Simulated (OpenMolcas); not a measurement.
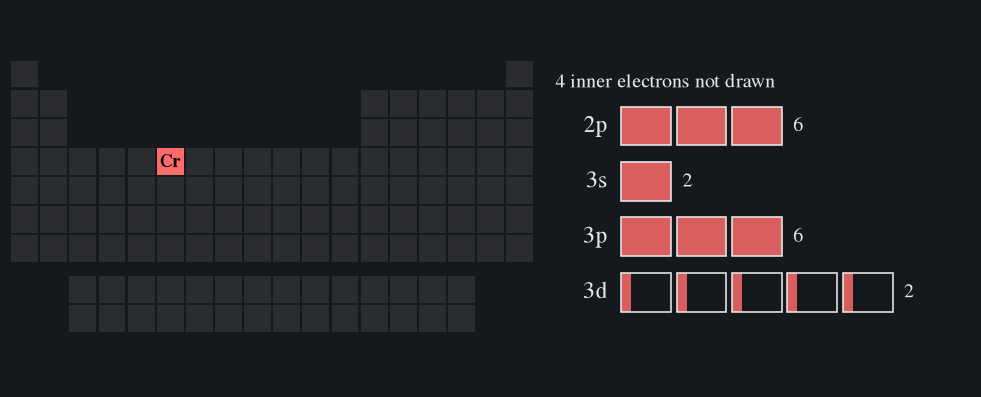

**Figure 1.** Left, the place of chromium in the periodic table; right, the outer shells of the leading configuration of the lowest level: a box for each of the 2l + 1 orbitals, shaded by the share of the shell that is filled, with the electron count at the right.

**Multiconfigurational calculation, with input and output: Cr⁴⁺**

- system: Cr⁴⁺, among 6 point charges of −1 e at 2.01 Å, trigonal prism (D3h), axial distortion 0.89, whose field is part of the energies.
- method: state-averaged CASSCF, active space 2 electrons in the shell 3d, basis ANO-RCC-VDZP, DKH2 scalar Hamiltonian, spin-orbit coupling by RASSI with atomic mean-field integrals (OpenMolcas)

## Input
```
&GATEWAY
Coord
1

Cr 0.0 0.0 0.0
Basis=ANO-RCC-VDZP
Group=NoSym
NoMove
AngMom=0.0 0.0 0.0
AMFI
XField
6 Angstrom 0
1.388648 0.000000 1.453188 -1.000000
-0.694324 1.202605 1.453188 -1.000000
-0.694324 -1.202605 1.453188 -1.000000
1.388648 0.000000 -1.453188 -1.000000
-0.694324 1.202605 -1.453188 -1.000000
-0.694324 -1.202605 -1.453188 -1.000000
&SEWARD
&RASSCF
FileOrb=start.orb
Symmetry=1
Spin=3
nActEl=2 0 0
Inactive=9
Ras2=5
CIRoot=10 10 1
SDav=10
CIMx=300
Iter=120 100
PrWF=0.3
OrbListing=Nothing
MaxOrb=0
>>> COPY $Project.JobIph JOB001
&RASSCF
FileOrb=start.orb
Symmetry=1
Spin=1
nActEl=2 0 0
Inactive=9
Ras2=5
CIRoot=15 15 1
SDav=15
CIMx=300
Iter=120 100
PrWF=0.3
OrbListing=Nothing
MaxOrb=0
>>> COPY $Project.JobIph JOB002
&RASSI
NrOfJobIphs=2 10 15
1 2 3 4 5 6 7 8 9 10
1 2 3 4 5 6 7 8 9 10 11 12 13 14 15
IphNames
JOB001
JOB002
EJob
SpinOrbit
DIPRint=1.0
SOCoupling=1000.0
Subsets=2
Property=9
'ANGMOM' 1 'ANGMOM' 2 'ANGMOM' 3 'MLTPL  1' 1 'MLTPL  1' 2 'MLTPL  1' 3
'AMFI' 1 'AMFI' 2 'AMFI' 3
SOProperty=3
'ANGMOM' 1 'ANGMOM' 2 'ANGMOM' 3
```

The file start.orb holds starting orbitals from an earlier step. A driver script formed the levels outside the program, from RASSI's spin-orbit matrix and the active-space energies, averaged over the components of each term or state.

Command:
```bash
OMP_NUM_THREADS=1 MOLCAS_MEM=1689 MOLCAS_PROJECT=a pymolcas a.inp > a.log  # once for each step of the input, in one work folder
```

## Log (extracts)
```
--- SEWARD ---
Basis set label: CR.ANO-RCC...5S4P2D1F.

      Electronic valence basis set:
      ------------------
      Associated Effective Charge  24.000000 au
      Associated Actual Charge     24.000000 au
      Nuclear Model: Point charge

      Shell  nPrim  nBasis  Cartesian Spherical Contaminant
         s      21       5        X
         p      15       4        X
         d      10       2                 X
         f       6       1                 X
                  Relativistic Douglas-Kroll-Hess integrals:
                    - DKH order of Hamiltonian: 2
                    - DKH order of Properties : 0
                  Atomic mean-field integrals
--- RASSCF ---
Wave function specifications:
      -----------------------------

      Number of closed shell electrons          18
      Number of electrons in active shells       2
      Max number of holes in RAS1 space          0
      Max nr of electrons in RAS3 space          0
      Number of inactive orbitals                9
      Number of active orbitals                  5
      Number of secondary orbitals              20
      Spin quantum number                      1.0
      State symmetry                             1
Orbital specifications:
      -----------------------

      Symmetry species                           1
                                                 a
      Frozen orbitals                            0
      Inactive orbitals                          9
      Active orbitals                            5
      RAS1 orbitals                              0
      RAS2 orbitals                              5
      RAS3 orbitals                              0
      Secondary orbitals                        20
      Deleted orbitals                           0
      Number of basis functions                 34
      Number of CSFs                            10
      Number of root(s) required                10
      Iter CI   SX   CI       RASSCF       Energy    max ROT     max BLB   max BLB  Level Ln srch  Step   QN
          iter iter root      energy       change     param      element    value   shift minimum  type update
 Nr of preliminary CI iterations:   1
      Total energies have been shifted. Add                -1000.00 au
        1   1    7    0   -51.84148865    0.00E+00   2.91E-01*   9  22 1 -6.09E-01*  0.00   0.00    SX    NO
        2   1    7    0   -52.27943682   -4.38E-01* -3.50E-02    7  20 1  1.79E-01*  0.00   0.00    SX    NO
        3   1    7    0   -52.29061353   -1.12E-02* -2.64E-02    9  22 1 -3.15E-02*  0.00   0.00    SX    NO
        4   1    7    0   -52.29176339   -1.15E-03*  1.30E-02    7  20 1  1.56E-02*  0.00   0.00    SX    NO
        5   1    6    0   -52.29197030   -2.07E-04*  6.77E-03    9  22 1 -6.69E-03*  0.00   0.67    QN   YES
        6   1    5    0   -52.29203642   -6.61E-05* -1.45E-03    9  22 1 -4.05E-04*  0.00   1.01    QN   YES
        7   1    5    0   -52.29203676   -3.42E-07*  5.93E-04    7  20 1  2.48E-04*  0.00   0.62    QN   YES
        8   1    4    0   -52.29203698   -2.16E-07*  1.64E-05    8  10 1 -6.55E-06   0.00   1.00    QN   YES
        9   1    3    0   -52.29203698   -9.07E-11  -6.33E-06   14  17 1  2.75E-06   0.00   0.65    QN   YES
      Convergence after  9 iterations
       10   1    3    0   -52.29203698   -4.68E-11  -6.33E-06    8  10 1 -9.55E-07   0.00   0.65    QN   YES
      Natural orbitals and occupation numbers for root  1
      sym 1:   0.000000   0.000000   1.000000   1.000000  -0.000000
      Natural orbitals and occupation numbers for root  2
      sym 1:  -0.000000   0.000000   1.000000   0.000000   1.000000
      Natural orbitals and occupation numbers for root  3
      sym 1:   0.500000   0.500000   0.000000   0.500000   0.500000
::    RASSCF root number  1 Total energy:  -1052.32178368
::    RASSCF root number  2 Total energy:  -1052.32178368
::    RASSCF root number  3 Total energy:  -1052.32162567
::    RASSCF root number  4 Total energy:  -1052.32162239
::    RASSCF root number  5 Total energy:  -1052.31546150
::    RASSCF root number  6 Total energy:  -1052.31546150
::    RASSCF root number  7 Total energy:  -1052.31403667
::    RASSCF root number  8 Total energy:  -1052.24250845
::    RASSCF root number  9 Total energy:  -1052.22304314
::    RASSCF root number 10 Total energy:  -1052.22304313
--- RASSCF ---
Wave function specifications:
      -----------------------------

      Number of closed shell electrons          18
      Number of electrons in active shells       2
      Max number of holes in RAS1 space          0
      Max nr of electrons in RAS3 space          0
      Number of inactive orbitals                9
      Number of active orbitals                  5
      Number of secondary orbitals              20
      Spin quantum number                      0.0
      State symmetry                             1
Orbital specifications:
      -----------------------

      Symmetry species                           1
                                                 a
      Frozen orbitals                            0
      Inactive orbitals                          9
      Active orbitals                            5
      RAS1 orbitals                              0
      RAS2 orbitals                              5
      RAS3 orbitals                              0
      Secondary orbitals                        20
      Deleted orbitals                           0
      Number of basis functions                 34
      Number of CSFs                            15
      Number of root(s) required                15
      Iter CI   SX   CI       RASSCF       Energy    max ROT     max BLB   max BLB  Level Ln srch  Step   QN
          iter iter root      energy       change     param      element    value   shift minimum  type update
 Nr of preliminary CI iterations:   1
      Total energies have been shifted. Add                -1000.00 au
        1   1    7    0   -52.20703325    0.00E+00  -1.68E-02   14  27 1 -8.05E-03*  0.00   0.00    SX    NO
        2   1    6    0   -52.20757233   -5.39E-04*  5.05E-03    9  22 1 -8.68E-03*  0.00   0.00    SX    NO
        3   1    6    0   -52.20762869   -5.64E-05* -2.30E-03    9  22 1  3.38E-03*  0.00   0.00    SX    NO
        4   1    6    0   -52.20763917   -1.05E-05*  1.35E-03    9  22 1 -1.47E-03*  0.00   0.00    SX    NO
        5   1    5    0   -52.20764130   -2.13E-06*  5.58E-04    9  22 1  6.46E-04*  0.00   0.68    QN   YES
        6   1    4    0   -52.20764192   -6.13E-07*  6.30E-05    8  21 1  1.87E-05   0.00   0.99    QN   YES
        7   1    4    0   -52.20764192   -1.21E-09   2.01E-05    8  21 1 -1.11E-05   0.00   0.67    QN   YES
      Convergence after  7 iterations
        8   1    4    0   -52.20764192   -3.87E-10   2.01E-05    7  14 1 -1.10E-07   0.00   0.67    QN   YES
      Natural orbitals and occupation numbers for root  1
      sym 1:   0.144429   0.144429   0.364464   0.673339   0.673339
      Natural orbitals and occupation numbers for root  2
      sym 1:   0.467523   0.000000   0.532477   0.532477   0.467523
      Natural orbitals and occupation numbers for root  3
      sym 1:   0.532477   0.467523  -0.000000   0.532477   0.467523
::    RASSCF root number  1 Total energy:  -1052.25263778
::    RASSCF root number  2 Total energy:  -1052.24669834
::    RASSCF root number  3 Total energy:  -1052.24669833
::    RASSCF root number  4 Total energy:  -1052.24447604
::    RASSCF root number  5 Total energy:  -1052.24447604
::    RASSCF root number  6 Total energy:  -1052.22730148
::    RASSCF root number  7 Total energy:  -1052.22730148
::    RASSCF root number  8 Total energy:  -1052.20882201
::    RASSCF root number  9 Total energy:  -1052.20882164
::    RASSCF root number 10 Total energy:  -1052.19632440
::    RASSCF root number 11 Total energy:  -1052.19632440
::    RASSCF root number 12 Total energy:  -1052.19244556
::    RASSCF root number 13 Total energy:  -1052.19244555
::    RASSCF root number 14 Total energy:  -1052.19147534
::    RASSCF root number 15 Total energy:  -1052.03838038
--- RASSI ---
SPIN-FREE ENERGIES:
  (Shifted by EMIN (a.u.) =      -1052.3217836800)

 SF State       Relative EMIN(au)   Rel lowest level(eV)    D:o, cm**(-1)      L_eff

     1             0.0000000000        0.0000000000              0.0000         3.0
     2             0.0000000011        0.0000000287              0.0002         3.0
     3             0.0001580114        0.0042997103             34.6795         3.0
     4             0.0001612924        0.0043889911             35.3996         3.0
     5             0.0063221809        0.1720353073           1387.5583         3.0
     6             0.0063221837        0.1720353837           1387.5589         3.0
     7             0.0077470111        0.2108069105           1700.2724         2.9
    11             0.0691458954        1.8815556660          15175.7699         2.0
    12             0.0750853444        2.0431763072          16479.3283         2.0
    13             0.0750853458        2.0431763470          16479.3286         2.0
    14             0.0773076420        2.1036481049          16967.0662         2.1
    15             0.0773076428        2.1036481273          16967.0664         2.1
     8             0.0792752261        2.1571887979          17398.9010         1.1
    16             0.0944821958        2.5709915220          20736.4451         4.0
    17             0.0944821958        2.5709915220          20736.4451         4.0
     9             0.0987405385        2.6868669306          21671.0433         1.0
    10             0.0987405458        2.6868671307          21671.0449         1.0
    18             0.1129616670        3.0738435528          24792.2202         4.0
    19             0.1129620357        3.0738535846          24792.3011         4.0
    20             0.1254592773        3.4139208538          27535.1286         3.9
    21             0.1254592773        3.4139208538          27535.1286         3.9
    22             0.1293381224        3.5194696048          28386.4367         4.0
    23             0.1293381289        3.5194697816          28386.4382         4.0
    24             0.1303083382        3.5458705228          28599.3745         4.0
    25             0.2834032995        7.7117966447          62199.8347         0.1
     Dipole printing threshold changed to   1.00000000E+00

++ Dipole transition strengths (spin-free states):
   -----------------------------------------------
     for osc. strength at least  1.00000000E+00

  ( Max oscillator strength is only    1.3671531883130223E-007 )
--
Eigenvalues of complex Hamiltonian:
   -----------------------------------
  (Shifted by EMIN (a.u.) =      -1052.3217836800)

 SO State       Relative EMIN(au)   Rel lowest level(eV)    D:o, cm**(-1)     J-value

     1            -0.0029293098        0.0000000000              0.0000         1.1
     2            -0.0029293094        0.0000000096              0.0001         1.1
     3            -0.0019608437        0.0263533047            212.5537         2.2
     4            -0.0019608433        0.0263533144            212.5538         2.2
     5            -0.0006682685        0.0615260655            496.2412         1.3
     6            -0.0006658852        0.0615909197            496.7643         1.3
     7             0.0002952676        0.0877452200            707.7129         2.7
     8             0.0002952682        0.0877452360            707.7131         2.7
     9             0.0023359627        0.1432753614           1155.5937         2.9
    10             0.0023368602        0.1432997859           1155.7907         2.9
    11             0.0024461384        0.1462733970           1179.7745         1.6
    12             0.0024461384        0.1462733970           1179.7745         1.6
    13             0.0037067865        0.1805773792           1456.4548         2.0
    14             0.0052980108        0.2238767964           1805.6881         2.6
    15             0.0052980118        0.2238768246           1805.6884         2.6
    16             0.0055627768        0.2310814462           1863.7976         3.0
    17             0.0074754236        0.2831272190           2283.5750         3.3
    18             0.0074754237        0.2831272220           2283.5750         3.3
    19             0.0091046854        0.3274616903           2641.1567         3.7
    20             0.0091046868        0.3274617287           2641.1570         3.7
    21             0.0094804254        0.3376860956           2723.6220         3.9
    22             0.0689663995        1.9563819141          15779.2843         2.0
    23             0.0745190035        2.1074759672          16997.9400         1.8
    24             0.0745190048        2.1074760021          16997.9403         1.8
    25             0.0771598228        2.1793363196          17577.5328         1.2
    26             0.0771598236        2.1793363417          17577.5330         1.2
    27             0.0794103278        2.2405756797          18071.4616         1.6
    28             0.0797924797        2.2509745640          18155.3342         1.4
    29             0.0797924799        2.2509745697          18155.3343         1.4
    30             0.0945077066        2.6513962867          21384.9532         1.6
    31             0.0945077066        2.6513962867          21384.9532         1.6
    32             0.0979691440        2.7455867969          22144.6509         1.0
    33             0.0980389348        2.7474859019          22159.9683         1.2
    34             0.0988611535        2.7698596113          22340.4244         1.4
    35             0.0988611608        2.7698598102          22340.4260         1.4
    36             0.0997146874        2.7930854524          22527.7534         1.0
    37             0.0997146874        2.7930854521          22527.7534         1.0
    38             0.1129827886        3.1541288788          25439.7651         2.9
    39             0.1129831573        3.1541389128          25439.8460         2.9
    40             0.1254922104        3.4945275874          28185.2658         3.5
    41             0.1254922104        3.4945275875          28185.2658         3.5
Weights of the five most important spin-orbit-free states for each spin-orbit state.

 SO State  Total energy (au)           Spin-free states, spin, and weights
 -------------------------------------------------------------------------------------------------------
    1        -0.002929       3 1.0  0.3882    4 1.0  0.3877    1 1.0  0.2167    5 1.0  0.0033    6 1.0  0.0033
    2        -0.002929       3 1.0  0.3882    4 1.0  0.3877    2 1.0  0.2167    5 1.0  0.0033    6 1.0  0.0033
    3        -0.001961       1 1.0  0.4750    2 1.0  0.4750    5 1.0  0.0475    7 1.0  0.0019   13 0.0  0.0006
    4        -0.001961       1 1.0  0.4750    2 1.0  0.4750    6 1.0  0.0475    7 1.0  0.0019   12 0.0  0.0006
    5        -0.000668       3 1.0  0.7266    2 1.0  0.1367    1 1.0  0.1367   18 0.0  0.0000    6 1.0  0.0000
    6        -0.000666       4 1.0  0.7262    2 1.0  0.1369    1 1.0  0.1369   19 0.0  0.0000    5 1.0  0.0000
    7         0.000295       1 1.0  0.7305    3 1.0  0.1114    4 1.0  0.1111    5 1.0  0.0235    6 1.0  0.0235
    8         0.000295       2 1.0  0.7305    3 1.0  0.1114    4 1.0  0.1111    5 1.0  0.0235    6 1.0  0.0235
    9         0.002336       2 1.0  0.3632    1 1.0  0.3632    3 1.0  0.2733   18 0.0  0.0002    6 1.0  0.0000
   10         0.002337       2 1.0  0.3630    1 1.0  0.3630    4 1.0  0.2738   19 0.0  0.0002    7 1.0  0.0000
   11         0.002446       4 1.0  0.5003    3 1.0  0.4995   17 0.0  0.0001   16 0.0  0.0001    1 1.0  0.0000
   12         0.002446       4 1.0  0.5003    3 1.0  0.4995   16 0.0  0.0001   17 0.0  0.0001    1 1.0  0.0000
```

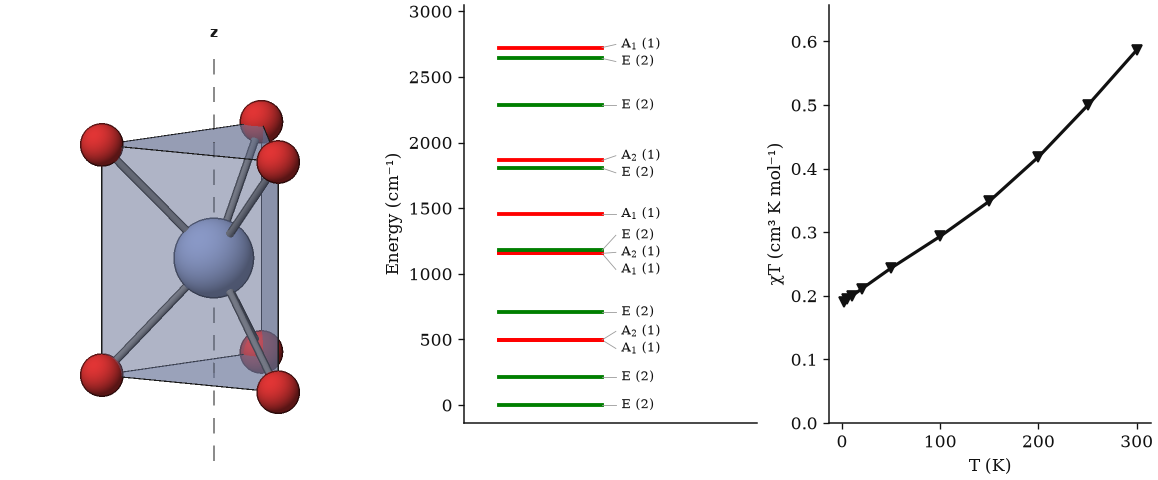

**Figure 2.** Cr⁴⁺ (3d²) among 6 point charges of −1 e at 2.01 Å, arranged as: trigonal prism (D3h), axial distortion 0.89, with its levels and susceptibility. Labels give the representation in O, Td, D4 or D3 as the site allows (double group for half-integer spin) where it could be assigned and, in brackets, the degeneracy; spin-free states, where drawn, share the zero of the spin-orbit levels. Powder susceptibility by Van Vleck's formula. The ground level is E, doubly degenerate, 100 % from states of spin multiplicity 3. Its principal g values are 0.00, 0.00 and 2.46, easy-axis. The next level lies at 213 cm⁻¹ (E). χT is 0.191 cm³ K mol⁻¹ at 2 K and 0.587 at 300 K, an effective moment of 2.17 μB.

## Results in brief

```
                                 quantity                                                                 value
                                  outcome                                                             converged
      energy of the lowest spin-free term                                                   −1052.32178 hartree
    energy of the lowest spin-orbit level                                                   −1052.32471 hartree
largest spread among components of a term                                                              0.1 cm⁻¹
                                 hardware  1 thread of Arm Neoverse V1, 24 GiB of memory available, shared host
                                wall time                                                                 5.3 s
```

## Remarks

Without dynamic correlation the splittings between terms come out too large, often by 20 to 50 %. To bear in mind: point charges lack covalency, field too small at true ligand charges.
